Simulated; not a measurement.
# Energy of GaP along a strain of the cell

System: GaP (P6₃mc, 4 atoms in the cell).
Method: DFT PBEsol, scalar-relativistic, plane waves, PAW, no spin polarisation.

The 7 runs differ only in the geometry, by a strain of the cell at fixed fractional positions. Against run 4, the strain is εxx = 0.25 η, εyy = 0.25 η and εzz = η. The structure derives from a Materials Project entry.

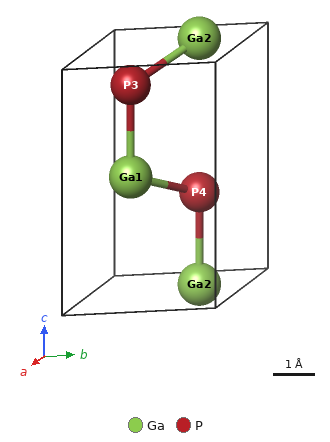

Figure 1. The structure of run 4 (ball-and-stick view of the cell of the calculation, seen slightly off an axis; atoms are numbered from 1 in the order of the input).

### Input of run 4
```yaml
crystal:
  lattice:
    - [3.8616, 0.0, 0.0]
    - [-1.9308, 3.3442436993, 0.0]
    - [0.0, 0.0, 6.3183073272]
  atoms:
    - { symbol: Ga, position: [0.6666666667, 0.3333333333, 0.5000601198] }
    - { symbol: Ga, position: [0.3333333333, 0.6666666667, 6.01198e-05] }
    - { symbol: P, position: [0.6666666667, 0.3333333333, 0.8739398802] }
    - { symbol: P, position: [0.3333333333, 0.6666666667, 0.3739398802] }
basis:
  ecutwfc: 420
kpoints:
  mp_grid: { grid: [9, 9, 4] }
hamiltonian:
  xc: pbesol
scf:
  occupations: { method: gaussian, width: 0.05 }
output:
  forces: true
  stress: true
  eigenvalues: true
```

Command:
```bash
dft run input.yaml --threads 1 --pin off --max-ram 2048MiB --backend cpu --events-out ev --progress --plain --runs-dir out
```

Run 6 differs from it as follows:
```diff
-    - [3.8616, 0.0, 0.0]
-    - [-1.9308, 3.3442436993, 0.0]
-    - [0.0, 0.0, 6.3183073272]
+    - [3.9191, 0.0, 0.0]
+    - [-1.95955, 3.39404016, 0.0]
+    - [0.0, 0.0, 6.6974]
```

### Results, with one run withheld

| run | strain parameter η (%) | free energy per atom, from the lowest run given (meV) | pressure (GPa) | gap on the mesh (eV) |
| --- | --- | --- | --- | --- |
| 1 | −12.0005 | 326.95 | 24.32 | 0.60 |
| 2 | −9.0003 | 162.55 | 15.33 | 0.80 |
| 3 | −6.0003 | 62.28 | 8.35 | 0.96 |
| 4 | 0.0000 | 0.00 | −1.21 | 1.19 |
| 5 | 3.0001 | 17.84 | −4.38 | 1.27 |
| 6 | 6.0001 | ? | ? | ? |
| 7 | 9.0003 | 115.78 | −8.54 | 0.52 |

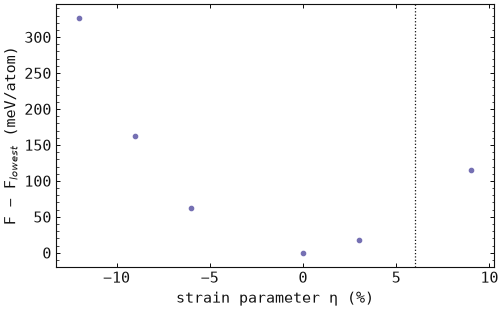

Figure 2. Free energy per atom of the runs given; the dotted line marks run 6.

What should run 6 give?

A cubic polynomial in the coordinate, fitted to the 6 runs given, misses them by at most 1.43 meV per atom. With x = η + 2.5001, it reads F = 5.3359 − 7.7184 x + 2.1834 x² − 0.059034 x³ (meV per atom). At run 6 it gives 61.23 meV per atom, and the run itself gives 58.31. The fit has its minimum at η = −0.5836 %. So low a polynomial doesn't follow these energies more closely. The gap on the mesh lies between 0.52 eV (run 7) and 1.27 eV (run 5); run 6 has 0.88 eV. These are gaps of this functional on this mesh, which can miss the band edges; they aren't the measured gap.

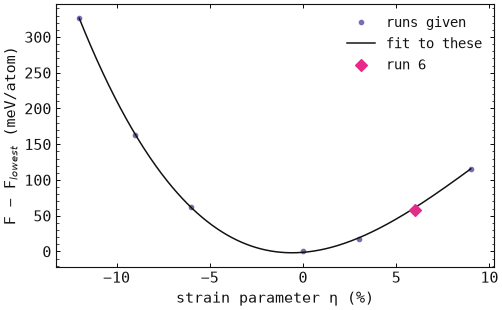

Figure 3. The fit and the withheld run.

### Output, shortened to warnings, some set-up lines, iterations and results (run 6)
```
Basis set: ecut = 420 eV, 1775 PW (Γ), exchange–correlation on 54×54×90 points (8 copies of the dense FFT grid, shifted against one another)
Symmetry: 12 space group operations
k-points: 36 of 324 (time reversal used)
Initial density: superposition of atomic densities (neutral atoms: chi_scale 0, normalization atom), corrected by the library's trained network
[...]
SCF iter   1: F=—  HF=-8967.851850 eV  |F-HF|=—  |Δ(HF+E_count)|=         —  Δρ=4.30e-3  dr2=2.86e-2  ethr=1.77e-3  ⟨swp⟩=6.2  Hψ=3940  notcnv=0
SCF iter   2: F=—  HF=-8967.841972 eV  |F-HF|=—  |Δ(HF+E_count)|=   9.88e-3  Δρ=1.96e-3  dr2=5.26e-3  ethr=7.95e-5  ⟨swp⟩=2.0  Hψ=1274  notcnv=0
SCF iter   3: F=—  HF=-8967.841140 eV  |F-HF|=—  |Δ(HF+E_count)|=   8.32e-4  Δρ=7.23e-4  dr2=4.51e-4  ethr=1.46e-5  ⟨swp⟩=2.0  Hψ=1440  notcnv=0
SCF iter   4: F=—  HF=-8967.840996 eV  |F-HF|=—  |Δ(HF+E_count)|=   1.44e-4  Δρ=3.05e-4  dr2=1.52e-4  ethr=1.25e-6  ⟨swp⟩=2.0  Hψ=1439  notcnv=0
SCF iter   5: F=—  HF=-8967.841046 eV  |F-HF|=—  |Δ(HF+E_count)|=   4.93e-5  Δρ=1.02e-4  dr2=1.48e-5  ethr=4.21e-7  ⟨swp⟩=2.7  Hψ=1071  notcnv=0
SCF iter   6: F=—  HF=-8967.841060 eV  |F-HF|=—  |Δ(HF+E_count)|=   1.44e-5  Δρ=1.91e-5  dr2=4.52e-7  ethr=4.11e-8  ⟨swp⟩=2.0  Hψ=1447  notcnv=0
SCF iter   7: F=-8967.841061 eV  HF=-8967.841061 eV  |F-HF|=2.16e-8  |Δ(HF+E_count)|=   1.00e-6  Δρ=2.81e-6  dr2=1.02e-8  ethr=2.78e-10  ⟨swp⟩=7.5  Hψ=3695  notcnv=0
SCF 1 converged in 7 iterations: F = -8967.841061 eV  dr2 = 1.02e-8
SCF converged after 7 iterations
Free energy (F): -8967.841061 eV
Harris-Foulkes:  -8967.841061 eV  (|F-HF|=2.16e-8)
Internal energy: -8967.841061 eV  (E = F + TS)
E sigma→0 (E₀):  -8967.841061 eV
Fermi energy:    6.398840 eV
--- Per-component energies (eV) ---
  E_band       = -154.706193
  E_kinetic    = 366.594558
  E_local      = -4535.755526  (includes V_loc(G=0)·N_el)
  E_nonlocal   = 920.149684
  E_hartree    = 2084.197646
  E_xc         = -256.261938
  E_vxc        = -234.030598  (∫ρ·V_xc dr)
  E_paw        = -5008.463738  (= ΣΔE_a)
  E_vpaw       = -840.059521  (= ΣTr[D̂ρ^β])
  E_aug_tail   = -0.000219  (compensation charges beyond the density's cutoff)
  E_ewald      = -2540.119676
  E_core_change = 1.818148  (= ΣΔE_core)
  E_smearing   = -0.000000  (= −TS)
  E_closure    = -0.000000  (closes the sum)
  Σ components = -8967.841061   (vs F -8967.841061, Δ=0.00e0)
--- Forces (eV/Å), atoms counted from 1 ---
  atom   1  Ga     0.00000000     0.00000000     0.09438764
  atom   2  Ga     0.00000000    -0.00000000     0.09438764
  atom   3  P     -0.00000000     0.00000000    -0.09438382
  atom   4  P      0.00000000    -0.00000000    -0.09438382
  max |Σ_I F_I| component: 7.63e-6 eV/Å
--- Stress (GPa, compression-positive) ---
       -5.175428       0.000000       0.000000
       -0.000000      -5.175428      -0.000000
        0.000000       0.000000      -9.976305
  P = ⅓ Tr σ = -6.7757 GPa (-67.757 kbar)
```

Cost: 7 timed runs behind this (PBEsol single point; inputs of 4 atoms) took 2.8 to 3.4 s of wall time each (median 2.9 s), on one thread of Intel Xeon 6975P-C (Granite Rapids). The hosts were shared, and the program was a development build.
